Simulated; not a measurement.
System: a (001) slab cut from LiNbO₃ (R-3c), unrelaxed, ended by Nb above and LiO₃ below, 30 atoms in the cell; a = 5.18 Å, b = 5.18 Å, c = 27.55 Å, α = 90.00°, β = 90.00°, γ = 120.00°.

DFT r2SCAN, scalar-relativistic, plane waves, PAW, no spin polarisation, 6×6×1 k mesh, 500 eV cutoff, Gaussian smearing of 0.05 eV.

What does the potential across the slab give for the work function?

The work function is 4.13 eV at the right face and 8.48 eV at the left. The vacuum level is 4.35 eV higher at the left than at the right, so the slab carries a dipole along its normal; the ramp in the vacuum, at or near the edge of the plot, is the dipole correction that keeps each side flat. The outermost atoms are 12.5 Å apart, which leaves 15.0 Å of vacuum in a cell 27.5 Å high.

The atoms aren't at rest in this cell (largest force 5.9 eV/Å), so the relaxed material can differ.

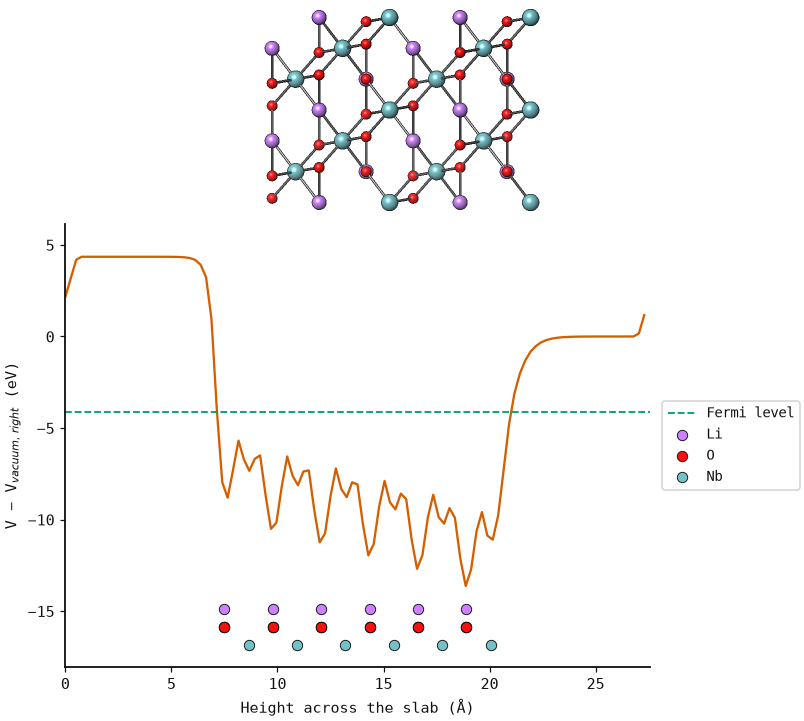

Plane-averaged electrostatic potential energy of an electron across the slab; circles at the bottom mark the heights of the atoms. The structure is drawn too.

The r2SCAN single point behind this (30 atoms in its input) needed 95 s on 4 threads of AMD EPYC 7R43 (Zen 3), with a peak memory of 3.2 GiB. Command: `dft run input.yaml --threads 4 --pin off --max-ram 10240MiB --backend cpu --events-out ev --progress --plain --runs-dir out`. The host was shared with other jobs. The program was a development build.
